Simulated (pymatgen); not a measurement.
# X-ray and neutron powder patterns of CsPO₃

CsPO₃ in the orthorhombic space group Pnma, with a = 4.581 Å, b = 6.503 Å and c = 13.321 Å (computed by DFT). Both patterns were computed from this one structure by kinematic theory, for Cu Kα radiation (1.5418 Å) and neutrons of 1.594 Å (nuclear scattering alone). The axis Q = 4π sin θ/λ doesn’t depend on the wavelength, so lines of the same planes stand at the same place.

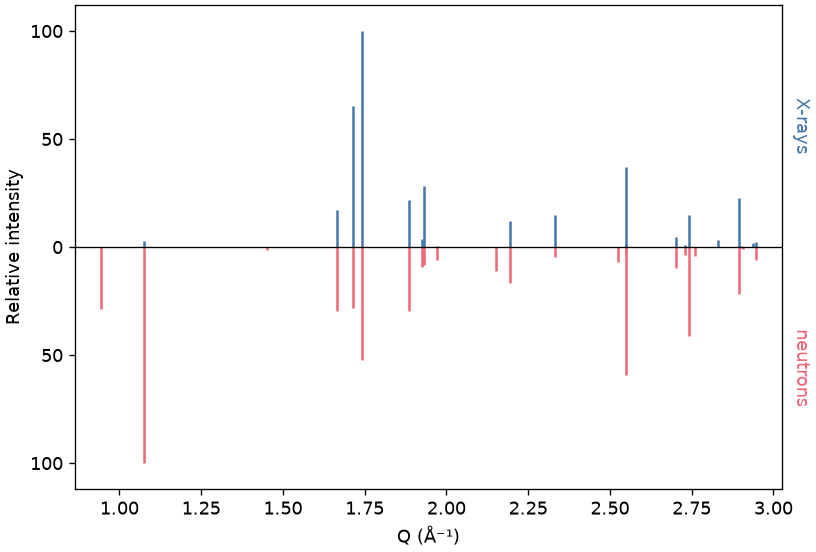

In the range that both cover, (111) (d = 3.605 Å) is the strongest line with X-rays and (011) (d = 5.844 Å) with neutrons. (011) goes from 3 % with X-rays to 100 % with neutrons. (111) goes from 100 % with X-rays to 52 % with neutrons. X-rays scatter from electrons, so Cs with 55 of them outweighs O with 8, and the atoms' scattering falls off towards high Q. Neutrons scatter from nuclei, without such a fall-off, and with scattering lengths that have nothing to do with the number of electrons: 5.4 fm for Cs, 5.1 fm for P and 5.8 fm for O. The X-ray pattern was computed with B factors of 1.3 to 1.9 Å², the neutron pattern with the atoms at rest. Both patterns are scaled to their strongest line in the range shown; lines under about 0.5 % are missing. The run says nothing on whether this crystal structure is the stable one.

What the underlying runs cost (pymatgen, CsPO3), all on 1 thread of Arm Neoverse V2, shared host:

| run | wall time |
| --- | --- |
| X-ray powder pattern | 1.2 s |
| neutron powder pattern | 1.2 s |
